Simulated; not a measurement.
**C4H10Al2Cl4: single points with varied inputs**

Aim: run C4H10Al2Cl4 under a spread of inputs, and see what each costs and gives.

Program: an electronic-structure code, Gaussian basis. Level of theory: the settings change from run to run. These are calculated values, not measurements.

## 1. The molecule

The structure was relaxed beforehand with PBE0-D4 in a triple-zeta def2 set.

SMILES `C[CH2][Al@-]1([Cl])[Cl+][Al@@-]([Cl])([CH2]C)[Cl+]1`, 20 atoms, charge 0, spin multiplicity 1.

Atoms are counted from 1 here; the program's logs count them from 0.

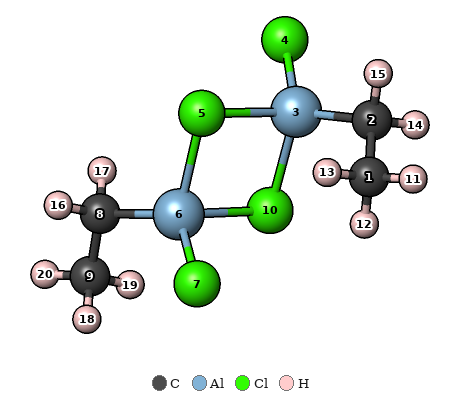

The structure; carbon dark grey, aluminium light blue, chlorine green, hydrogen pink; atoms are numbered from 1 in the order of the file.

## 2. RPBE/def2-SVP

Set apart from the defaults: unrestricted orbitals, atoms shaken by 0.08 Å, density fitting with cc-pVTZ-jkfit, D3(BJ) dispersion.

File in.yaml:

```yaml
crystal:
  periodic: [false, false, false]
  atoms:
    - {symbol: C, position_ang: [0.314559, -2.139760, -2.380605]}
    - {symbol: C, position_ang: [0.193565, -0.803286, -3.198907]}
    - {symbol: Al, position_ang: [-0.018742, 0.589422, -2.005999]}
    - {symbol: Cl, position_ang: [-0.070036, 2.696386, -2.311976]}
    - {symbol: Cl, position_ang: [1.831161, 0.578948, -0.336809]}
    - {symbol: Al, position_ang: [0.380206, -0.026912, 1.134339]}
    - {symbol: Cl, position_ang: [0.624794, -2.073791, 1.584000]}
    - {symbol: C, position_ang: [0.245241, 1.341980, 2.547641]}
    - {symbol: C, position_ang: [-1.079711, 1.239561, 3.664436]}
    - {symbol: Cl, position_ang: [-1.429147, 0.202147, -0.232995]}
    - {symbol: H, position_ang: [0.282966, -2.957246, -3.189037]}
    - {symbol: H, position_ang: [-0.527808, -2.433175, -1.902741]}
    - {symbol: H, position_ang: [1.162059, -2.152858, -1.850616]}
    - {symbol: H, position_ang: [-0.656187, -0.735746, -3.724863]}
    - {symbol: H, position_ang: [0.977888, -0.570378, -4.015797]}
    - {symbol: H, position_ang: [1.192978, 1.273118, 3.188994]}
    - {symbol: H, position_ang: [0.242019, 2.391034, 1.903312]}
    - {symbol: H, position_ang: [-1.044032, 0.268655, 4.106906]}
    - {symbol: H, position_ang: [-2.017893, 1.235840, 2.938726]}
    - {symbol: H, position_ang: [-0.928067, 1.869406, 4.282597]}
basis:
  gaussian: {orbitals: def2-SVP, fitting: {mean_field: cc-pVTZ-jkfit}}
magnetization: {spin_polarized: true, initial_magnetization: 0}
hamiltonian: {xc: {name: RPBE}, dispersion: d3bj}
```

Launch:

```
> dft run in.yaml --threads 4 --pin off --events-out ev --progress --plain --max-ram 46080MiB --backend cpu
```

Output:

```text
Functional definition: RPBE
  name "RPBE"
  cite "Hammer, Hansen & Nørskov, Phys. Rev. B 59, 7413 (1999) doi:10.1103/PhysRevB.59.7413"
  cite "Perdew, Burke & Ernzerhof, Phys. Rev. Lett. 77, 3865 (1996) doi:10.1103/PhysRevLett.77.3865"
  parameter kappa = 0.804
  parameter beta = 0.06672455060314922
  exchange = rpbe_x(kappa = kappa, mu = beta*pi^2/3)
  correlation = pbe_c(beta = beta)
1342 factors; integrals over basis functions are off by at most 1.3e-1 eV
mean field evaluation 1: about -67553.7070 eV, gradient 5.9e1 eV
mean field evaluation 2: about -67512.2362 eV, gradient 9.9e1 eV
mean field evaluation 4: about -67572.4506 eV, gradient 6.2e0 eV
mean field evaluation 8: about -67572.6370 eV, gradient 4.8e-1 eV
mean field evaluation 16: about -67572.6381 eV, gradient 7.4e-5 eV
mean field -67572.63814527 eV, -2483.2486494595 hartree, gradient 7.4e-5 eV, S^2 0.000000; 0 other end points of the search recorded, 0 dependent functions left out
reference -67572.63819731 eV, -2483.2486513719 hartree; 64, 64 occupied and 150, 150 virtual orbitals, 1342 factors
Total energy: -67576.46178864 eV, -2483.3891657615 hartree
```

It took 4.9 s on 4 threads of AMD EPYC 7R13, shared host.

⟨S²⟩ 0.000.

## 3. B2GP-PLYP/6-31G

Set apart from the defaults: atoms shaken by 0.15 Å, a grid of angular degree 47.

File in.yaml:

```yaml
crystal:
  periodic: [false, false, false]
  atoms:
    - {symbol: C, position_ang: [0.384026, -2.227890, -2.327228]}
    - {symbol: C, position_ang: [0.415005, -0.863599, -3.218076]}
    - {symbol: Al, position_ang: [0.285660, 0.551334, -2.171182]}
    - {symbol: Cl, position_ang: [-0.099663, 2.794776, -2.697705]}
    - {symbol: Cl, position_ang: [1.702547, 0.494900, -0.292001]}
    - {symbol: Al, position_ang: [0.331753, 0.010990, 1.337891]}
    - {symbol: Cl, position_ang: [0.411122, -2.265594, 1.712909]}
    - {symbol: C, position_ang: [0.201593, 1.426610, 2.625837]}
    - {symbol: C, position_ang: [-0.810622, 1.344126, 3.426618]}
    - {symbol: Cl, position_ang: [-1.667374, 0.330401, -0.212625]}
    - {symbol: H, position_ang: [0.343683, -3.124434, -3.260933]}
    - {symbol: H, position_ang: [-0.601762, -2.192154, -1.643896]}
    - {symbol: H, position_ang: [1.383892, -2.458349, -1.927909]}
    - {symbol: H, position_ang: [-0.988160, -0.760448, -3.702389]}
    - {symbol: H, position_ang: [0.901383, -0.501830, -3.680483]}
    - {symbol: H, position_ang: [1.284390, 1.262819, 3.170145]}
    - {symbol: H, position_ang: [0.454805, 2.238635, 2.200166]}
    - {symbol: H, position_ang: [-0.708966, 0.266891, 4.290177]}
    - {symbol: H, position_ang: [-1.884361, 1.382256, 3.122275]}
    - {symbol: H, position_ang: [-0.976961, 1.842571, 4.477603]}
basis:
  gaussian: {orbitals: 6-31G, final_grid: {core_spheres: 20, valence_spheres: 16, degree: 47}}
hamiltonian: {xc: {name: B2GP-PLYP}}
output: {forces: true}
```

Same command.

Output (excerpt; [...] marks lines left out):

```text
Functional definition: B2GP-PLYP
  name "B2GP-PLYP"
  cite "Karton, Tarnopolsky, Lamère, Schatz & Martin, J. Phys. Chem. A 112, 12868 (2008) doi:10.1021/jp801805p"
  cite "Becke, Phys. Rev. A 38, 3098 (1988) doi:10.1103/PhysRevA.38.3098"
  cite "Lee, Yang & Parr, Phys. Rev. B 37, 785 (1988) doi:10.1103/PhysRevB.37.785"
[...]
1664 factors; integrals over basis functions are off by at most 2.5e-4 eV
[...]
mean field -67535.28281049 eV, -2481.8758662265 hartree, gradient 5.9e-6 eV, S^2 0.000000; 0 other end points of the search recorded, 0 dependent functions left out
34 core orbitals not correlated: weight in the atoms' cores, before any rotation towards them, 1.000 or more for the frozen orbitals, at most 0.000 for the correlated occupied ones
reference -67535.28299258 eV, -2481.8758729183 hartree; 30, 30 occupied and 70, 70 virtual orbitals, 1664 factors
[...]
Atom 10 at     0.343683    -3.124434    -3.260933 Å, force    -0.573346     2.198353     3.118305 eV/Å
Atom 11 at    -0.601762    -2.192154    -1.643896 Å, force     2.815930    -0.565681    -1.462393 eV/Å
Atom 12 at     1.383892    -2.458349    -1.927909 Å, force    -0.687537     0.392943     0.849169 eV/Å
Atom 13 at    -0.988160    -0.760448    -3.702389 Å, force     4.395822    -0.304201     0.857789 eV/Å
Atom 14 at     0.901383    -0.501830    -3.680483 Å, force    21.538999    12.487470   -21.951693 eV/Å
Atom 15 at     1.284390     1.262819     3.170145 Å, force    -2.196308     0.064374    -0.579344 eV/Å
Atom 16 at     0.454805     2.238635     2.200166 Å, force     1.013388     6.730664    -3.614843 eV/Å
Atom 17 at    -0.708966     0.266891     4.290177 Å, force    -0.616799     1.851193    -3.206676 eV/Å
Atom 18 at    -1.884361     1.382256     3.122275 Å, force     0.932302    -0.499420    -0.671960 eV/Å
Atom 19 at    -0.976961     1.842571     4.477603 Å, force     1.258081     1.096500    -2.061883 eV/Å
Dipole moment:     0.573810    -0.113221    -0.270451 e Å
```

Wall time 18 s (4 threads of AMD EPYC 7R13, shared host).

Largest force 36.577 eV/Å, dipole 3.10 D.

## 4. wB97/6-31G*

This run has multiplicity 3, high accuracy.

File in.yaml:

```yaml
crystal:
  periodic: [false, false, false]
  atoms:
    - {symbol: C, position_ang: [0.303697, -2.180461, -2.533374]}
    - {symbol: C, position_ang: [0.166844, -0.800635, -3.176411]}
    - {symbol: Al, position_ang: [0.102461, 0.680081, -1.930157]}
    - {symbol: Cl, position_ang: [-0.089612, 2.696321, -2.482069]}
    - {symbol: Cl, position_ang: [1.832793, 0.541025, -0.428588]}
    - {symbol: Al, position_ang: [0.320820, 0.020257, 1.203928]}
    - {symbol: Cl, position_ang: [0.496966, -2.034630, 1.606571]}
    - {symbol: C, position_ang: [0.248087, 1.377909, 2.582313]}
    - {symbol: C, position_ang: [-0.929128, 1.212239, 3.545282]}
    - {symbol: Cl, position_ang: [-1.418565, 0.271145, -0.266190]}
    - {symbol: H, position_ang: [0.336269, -2.973384, -3.285638]}
    - {symbol: H, position_ang: [-0.532213, -2.401922, -1.865091]}
    - {symbol: H, position_ang: [1.215761, -2.262289, -1.936817]}
    - {symbol: H, position_ang: [-0.737834, -0.752077, -3.794515]}
    - {symbol: H, position_ang: [0.997997, -0.613714, -3.867248]}
    - {symbol: H, position_ang: [1.195360, 1.352797, 3.134042]}
    - {symbol: H, position_ang: [0.212061, 2.359401, 2.096075]}
    - {symbol: H, position_ang: [-0.899728, 0.246735, 4.056888]}
    - {symbol: H, position_ang: [-1.889251, 1.273158, 3.024958]}
    - {symbol: H, position_ang: [-0.932786, 1.988034, 4.316030]}
basis:
  gaussian: {orbitals: "6-31G*"}
magnetization: {spin_polarized: true, initial_magnetization: 2}
hamiltonian: {xc: {name: wB97}}
accuracy: high
```

Launched as before.

Output (excerpt; [...] marks lines left out):

```text
Functional definition: wB97
  name "wB97"
  cite "Chai & Head-Gordon, J. Chem. Phys. 128, 084106 (2008) doi:10.1063/1.2834918"
  cite "Becke, J. Chem. Phys. 107, 8554 (1997) doi:10.1063/1.475007"
[...]
  # The coefficients of nought are those of the uniform gas.
[...]
      + integral(e_c_pw_opposite_spin*poly(b97_u_opposite, 1, cos1, cos2, cos3, cos4))
4472 factors; integrals over basis functions are off by at most 3.8e-8 eV
1160 factors; integrals over basis functions are off by at most 2.4e-9 eV
[...]
mean field -67593.67637874 eV, -2484.0217902793 hartree, gradient 2.7e-8 eV, S^2 2.006332; 4 other end points of the search recorded, 0 dependent functions left out
reference -67593.67637775 eV, -2484.0217902428 hartree; 65, 63 occupied and 129, 131 virtual orbitals, 4472 factors
Total energy: -67593.67637775 eV, -2484.0217902428 hartree
```

It took 5.8 min on 4 threads of AMD EPYC 7R13, shared host; peak memory 3.3 GiB.

⟨S²⟩ 2.006.

## 5. B3LYP/def2-SVPD

Options: a grid of angular degree 23, D3(BJ) dispersion, the search for lower states set to light.

Changes to in.yaml since step 4:

```diff
@@ -24,5 +24,4 @@
 basis:
-  gaussian: {orbitals: "6-31G*"}
-magnetization: {spin_polarized: true, initial_magnetization: 2}
-hamiltonian: {xc: {name: wB97}}
-accuracy: high
+  gaussian: {orbitals: def2-SVPD, final_grid: {core_spheres: 8, valence_spheres: 7, degree: 23}}
+hamiltonian: {xc: {name: B3LYP}, dispersion: d3bj}
+scf: {lower_state_search: light}
```

Launch:

```
> dft run in.yaml --threads 4 --pin off --events-out ev --progress --plain --max-ram 46080MiB --backend cuda --devices 0, --max-vram 37GiB
```

Output (excerpt; [...] marks lines left out):

```text
Functional definition: B3LYP
  name "B3LYP"
  cite "Stephens, Devlin, Chabalowski & Frisch, J. Phys. Chem. 98, 11623 (1994) doi:10.1021/j100096a001"
  cite "Becke, Phys. Rev. A 38, 3098 (1988) doi:10.1103/PhysRevA.38.3098"
  cite "Lee, Yang & Parr, Phys. Rev. B 37, 785 (1988) doi:10.1103/PhysRevB.37.785"
  cite "Vosko, Wilk & Nusair, Can. J. Phys. 58, 1200 (1980) doi:10.1139/p80-159"
[...]
2896 factors; their error is unknown
[...]
mean field -67585.96425250 eV, -2483.7383748673 hartree, gradient 2.0e-5 eV, S^2 0.000000; 0 other end points of the search recorded, 0 dependent functions left out
reference -67585.96461870 eV, -2483.7383883251 hartree; 64, 64 occupied and 252, 252 virtual orbitals, 2896 factors
Total energy: -67587.26969481 eV, -2483.7863489875 hartree
```

Run time: 3 s. Hardware: 1 × H100 (card shared with other runs) with 4 threads of AMD EPYC 7R13, shared host.

## 6. wB97/6-31G

This run has atoms shaken by 0.15 Å.

File in.yaml:

```yaml
crystal:
  periodic: [false, false, false]
  atoms:
    - {symbol: C, position_ang: [0.481221, -2.361715, -2.548996]}
    - {symbol: C, position_ang: [0.501052, -0.634326, -3.120018]}
    - {symbol: Al, position_ang: [0.220010, 0.758802, -2.165919]}
    - {symbol: Cl, position_ang: [-0.075480, 2.608098, -2.665236]}
    - {symbol: Cl, position_ang: [1.696196, 0.377522, -0.320866]}
    - {symbol: Al, position_ang: [0.490722, -0.125033, 1.022764]}
    - {symbol: Cl, position_ang: [0.973606, -2.201104, 1.470209]}
    - {symbol: C, position_ang: [0.228092, 1.459848, 2.555010]}
    - {symbol: C, position_ang: [-0.592682, 1.229964, 3.531483]}
    - {symbol: Cl, position_ang: [-1.457763, 0.320354, -0.295753]}
    - {symbol: H, position_ang: [0.295464, -2.856208, -3.204840]}
    - {symbol: H, position_ang: [-0.664644, -2.400649, -1.971570]}
    - {symbol: H, position_ang: [1.428513, -2.510104, -1.859909]}
    - {symbol: H, position_ang: [-0.588516, -0.910176, -3.548943]}
    - {symbol: H, position_ang: [0.962378, -0.524120, -3.792041]}
    - {symbol: H, position_ang: [1.417140, 1.290640, 3.237742]}
    - {symbol: H, position_ang: [0.322612, 2.539091, 2.321401]}
    - {symbol: H, position_ang: [-0.770308, 0.245069, 4.053216]}
    - {symbol: H, position_ang: [-1.684750, 1.289219, 3.031716]}
    - {symbol: H, position_ang: [-0.852704, 1.738883, 4.476751]}
basis:
  gaussian: {orbitals: 6-31G}
hamiltonian: {xc: {name: wB97}}
output: {forces: true}
```

Launch:

```
> dft run in.yaml --threads 4 --pin off --events-out ev --progress --plain --max-ram 46080MiB --backend cpu
```

Output (excerpt; [...] marks lines left out):

```text
Functional definition: wB97
  name "wB97"
  cite "Chai & Head-Gordon, J. Chem. Phys. 128, 084106 (2008) doi:10.1063/1.2834918"
  cite "Becke, J. Chem. Phys. 107, 8554 (1997) doi:10.1063/1.475007"
[...]
  # The coefficients of nought are those of the uniform gas.
[...]
      + integral(e_c_pw_opposite_spin*poly(b97_u_opposite, 1, cos1, cos2, cos3, cos4))
1669 factors; integrals over basis functions are off by at most 2.0e-4 eV
755 factors; integrals over basis functions are off by at most 1.3e-5 eV
[...]
mean field -67583.77137807 eV, -2483.6577882185 hartree, gradient 5.8e-5 eV, S^2 0.000000; 0 other end points of the search recorded, 0 dependent functions left out
[...]
reference -67583.77136326 eV, -2483.6577876743 hartree; 64, 64 occupied and 70, 70 virtual orbitals, 1669 factors
Total energy: -67583.77136326 eV, -2483.6577876743 hartree
[...]
Atom 10 at     0.295464    -2.856208    -3.204840 Å, force    -2.735439   -11.346363   -15.319709 eV/Å
Atom 11 at    -0.664644    -2.400649    -1.971570 Å, force     3.803328     0.148594    -0.720256 eV/Å
Atom 12 at     1.428513    -2.510104    -1.859909 Å, force    -2.386675    -0.246816    -1.514750 eV/Å
Atom 13 at    -0.588516    -0.910176    -3.548943 Å, force     1.902299     1.474158     0.342067 eV/Å
Atom 14 at     0.962378    -0.524120    -3.792041 Å, force    12.905708     2.358758   -17.908250 eV/Å
Atom 15 at     1.417140     1.290640     3.237742 Å, force    -2.433561     0.529354    -2.546638 eV/Å
Atom 16 at     0.322612     2.539091     2.321401 Å, force    -0.095203    -0.594834    -0.858668 eV/Å
Atom 17 at    -0.770308     0.245069     4.053216 Å, force     1.241060    -0.276421    -1.290237 eV/Å
Atom 18 at    -1.684750     1.289219     3.031716 Å, force     1.383928    -0.011401     1.085246 eV/Å
Atom 19 at    -0.852704     1.738883     4.476751 Å, force     1.388615     1.679769    -0.462604 eV/Å
Dipole moment:     0.091118    -0.000989    -0.836403 e Å
```

It took 8 s on 4 threads of AMD EPYC 7R13, shared host.

Largest force 23.663 eV/Å, dipole 4.04 D.

## 7. BHLYP/def2-TZVPD

Set apart from the defaults: atoms shaken by 0.03 Å, D4 dispersion.

File in.yaml:

```yaml
crystal:
  periodic: [false, false, false]
  atoms:
    - {symbol: C, position_ang: [0.319349, -2.188868, -2.514837]}
    - {symbol: C, position_ang: [0.165618, -0.777209, -3.189634]}
    - {symbol: Al, position_ang: [0.098718, 0.696060, -1.963271]}
    - {symbol: Cl, position_ang: [-0.088415, 2.696566, -2.440026]}
    - {symbol: Cl, position_ang: [1.893661, 0.504074, -0.444944]}
    - {symbol: Al, position_ang: [0.309114, 0.012639, 1.173145]}
    - {symbol: Cl, position_ang: [0.477402, -2.032609, 1.634394]}
    - {symbol: C, position_ang: [0.266593, 1.346725, 2.607882]}
    - {symbol: C, position_ang: [-0.997654, 1.227241, 3.541243]}
    - {symbol: Cl, position_ang: [-1.406282, 0.212246, -0.301320]}
    - {symbol: H, position_ang: [0.337386, -3.059241, -3.265423]}
    - {symbol: H, position_ang: [-0.527821, -2.379296, -1.837785]}
    - {symbol: H, position_ang: [1.216264, -2.253789, -1.915404]}
    - {symbol: H, position_ang: [-0.727901, -0.753485, -3.797633]}
    - {symbol: H, position_ang: [0.956350, -0.621503, -3.869263]}
    - {symbol: H, position_ang: [1.210229, 1.397612, 3.164569]}
    - {symbol: H, position_ang: [0.228478, 2.331965, 2.124880]}
    - {symbol: H, position_ang: [-0.902274, 0.242341, 4.014378]}
    - {symbol: H, position_ang: [-1.879679, 1.295392, 3.065345]}
    - {symbol: H, position_ang: [-0.917439, 2.020486, 4.324900]}
basis:
  gaussian: {orbitals: def2-TZVPD}
hamiltonian: {xc: {name: BHLYP}, dispersion: d4}
output: {forces: true}
```

Launch:

```
> dft run in.yaml --threads 4 --pin off --events-out ev --progress --plain --max-ram 46080MiB --backend cuda --devices 0, --max-vram 37GiB
```

Output (excerpt; [...] marks lines left out):

```text
Functional definition: BHLYP
  name "BHLYP"
  cite "Becke, J. Chem. Phys. 98, 1372 (1993) doi:10.1063/1.464304"
  cite "Becke, Phys. Rev. A 38, 3098 (1988) doi:10.1103/PhysRevA.38.3098"
  cite "Lee, Yang & Parr, Phys. Rev. B 37, 785 (1988) doi:10.1103/PhysRevB.37.785"
[...]
3358 factors; their error is unknown
[...]
mean field -67605.84487319 eV, -2484.4689742022 hartree, gradient 4.7e-5 eV, S^2 0.000000; 0 other end points of the search recorded, 0 dependent functions left out
[...]
reference -67605.84518741 eV, -2484.4689857497 hartree; 64, 64 occupied and 444, 444 virtual orbitals, 3358 factors
Total energy: -67606.83452841 eV, -2484.5053433606 hartree
Atom 0 at     0.319349    -2.188868    -2.514837 Å, force    -0.771165    -0.506286    -0.978479 eV/Å
Atom 1 at     0.165618    -0.777209    -3.189634 Å, force    -0.493566    -1.290617     0.965400 eV/Å
[...]
Atom 10 at     0.337386    -3.059241    -3.265423 Å, force     0.003456     1.561483     1.077857 eV/Å
Atom 11 at    -0.527821    -2.379296    -1.837785 Å, force     0.438002     0.034884    -0.357217 eV/Å
Atom 12 at     1.216264    -2.253789    -1.915404 Å, force     0.106569     0.011927    -0.041989 eV/Å
Atom 13 at    -0.727901    -0.753485    -3.797633 Å, force    -0.261785    -0.046817    -0.066376 eV/Å
Atom 14 at     0.956350    -0.621503    -3.869263 Å, force     0.981283     0.199096    -0.752023 eV/Å
Atom 15 at     1.210229     1.397612     3.164569 Å, force    -0.472763    -0.405503     0.034509 eV/Å
Atom 16 at     0.228478     2.331965     2.124880 Å, force    -0.011820    -0.232284    -0.040928 eV/Å
Atom 17 at    -0.902274     0.242341     4.014378 Å, force    -0.477651     0.473038     0.158566 eV/Å
Atom 18 at    -1.879679     1.295392     3.065345 Å, force    -2.846374     0.291347    -1.739949 eV/Å
Atom 19 at    -0.917439     2.020486     4.324900 Å, force    -0.342187    -0.860048    -0.642710 eV/Å
Dipole moment:    -0.069777     0.080656    -0.104659 e Å
```

It took 8 s on 1 × H100 (card shared with other runs) with 4 threads of AMD EPYC 7R13, shared host.

Largest force 5.312 eV/Å, dipole 0.72 D.

## 8. B3LYP/ANO-RCC-VTZP

Set apart from the defaults: charge -1, multiplicity 2, density fitting with cc-pVTZ-jkfit, a point charge of 1.00 e beside it, the search for lower states set to light.

File in.yaml:

```yaml
crystal:
  periodic: [false, false, false]
  atoms:
    - {symbol: C, position_ang: [0.303697, -2.180461, -2.533374]}
    - {symbol: C, position_ang: [0.166844, -0.800635, -3.176411]}
    - {symbol: Al, position_ang: [0.102461, 0.680081, -1.930157]}
    - {symbol: Cl, position_ang: [-0.089612, 2.696321, -2.482069]}
    - {symbol: Cl, position_ang: [1.832793, 0.541025, -0.428588]}
    - {symbol: Al, position_ang: [0.320820, 0.020257, 1.203928]}
    - {symbol: Cl, position_ang: [0.496966, -2.034630, 1.606571]}
    - {symbol: C, position_ang: [0.248087, 1.377909, 2.582313]}
    - {symbol: C, position_ang: [-0.929128, 1.212239, 3.545282]}
    - {symbol: Cl, position_ang: [-1.418565, 0.271145, -0.266190]}
    - {symbol: H, position_ang: [0.336269, -2.973384, -3.285638]}
    - {symbol: H, position_ang: [-0.532213, -2.401922, -1.865091]}
    - {symbol: H, position_ang: [1.215761, -2.262289, -1.936817]}
    - {symbol: H, position_ang: [-0.737834, -0.752077, -3.794515]}
    - {symbol: H, position_ang: [0.997997, -0.613714, -3.867248]}
    - {symbol: H, position_ang: [1.195360, 1.352797, 3.134042]}
    - {symbol: H, position_ang: [0.212061, 2.359401, 2.096075]}
    - {symbol: H, position_ang: [-0.899728, 0.246735, 4.056888]}
    - {symbol: H, position_ang: [-1.889251, 1.273158, 3.024958]}
    - {symbol: H, position_ang: [-0.932786, 1.988034, 4.316030]}
basis:
  gaussian: {orbitals: ANO-RCC-VTZP, fitting: {mean_field: cc-pVTZ-jkfit}, point_charges: [{charge: 1.00, position_ang: [6.131, 0.409, -0.883]}]}
total_charge: -1
magnetization: {spin_polarized: true, initial_magnetization: 1}
hamiltonian: {xc: {name: B3LYP}}
scf: {lower_state_search: light}
```

The command is unchanged.

Output (excerpt; [...] marks lines left out):

```text
Functional definition: B3LYP
  name "B3LYP"
  cite "Stephens, Devlin, Chabalowski & Frisch, J. Phys. Chem. 98, 11623 (1994) doi:10.1021/j100096a001"
  cite "Becke, Phys. Rev. A 38, 3098 (1988) doi:10.1103/PhysRevA.38.3098"
  cite "Lee, Yang & Parr, Phys. Rev. B 37, 785 (1988) doi:10.1103/PhysRevB.37.785"
  cite "Vosko, Wilk & Nusair, Can. J. Phys. 58, 1200 (1980) doi:10.1139/p80-159"
[...]
1342 factors; integrals over basis functions are off by at most 1.2e0 eV
[...]
mean field -67795.74047867 eV, -2491.4475089876 hartree, gradient 3.8e-5 eV, S^2 0.750237; 7 other end points of the search recorded, 0 dependent functions left out
reference -67795.74091286 eV, -2491.4475249439 hartree; 65, 64 occupied and 399, 400 virtual orbitals, 1342 factors
Total energy: -67795.74091286 eV, -2491.4475249439 hartree
Relativity: scalar
```

Wall time 17 s (1 × H100 (card shared with other runs) with 4 threads of AMD EPYC 7R13, shared host).

⟨S²⟩ 0.750.

(Continued in part 2 of 2.)
